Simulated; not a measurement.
# A hop: V_F in NaZnF₃

An F vacancy in NaZnF₃ (Pnma), in a supercell of 40 atoms with charge +1. A path for an F atom between two relaxed sites was found by the nudged elastic band method with seven images, the highest of which climbs to the saddle (r²SCAN). Points are images; the line only guides the eye.

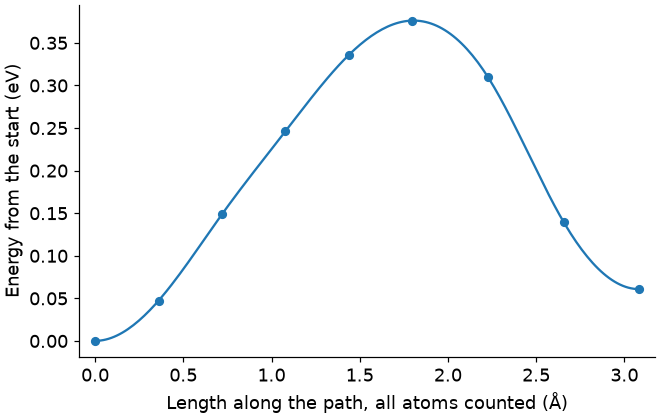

The barrier is 0.38 eV forwards and 0.32 eV back; the end lies 0.06 eV above the start. At the highest image the moving F atom is 1.88 Å from its nearest neighbour, a Zn atom, against 1.98 Å at the start. With an assumed attempt frequency of 10¹³ per second, that means about 4.3 × 10¹⁰ hops per second at 800 K. No image-charge correction is applied; it largely cancels along a path at fixed charge. The host's structure is taken as given; whether NaZnF₃ has it at room conditions isn't tested.

Unless a measurement is named, the values are calculated.

The run (nudged elastic band, r2SCAN, Na8Zn8F23, 39 atoms, charge +1, k-mesh 1×1×1, cutoff 500 eV) took 8 min on 4 threads of Intel Xeon Platinum 8488C (Sapphire Rapids), shared host.
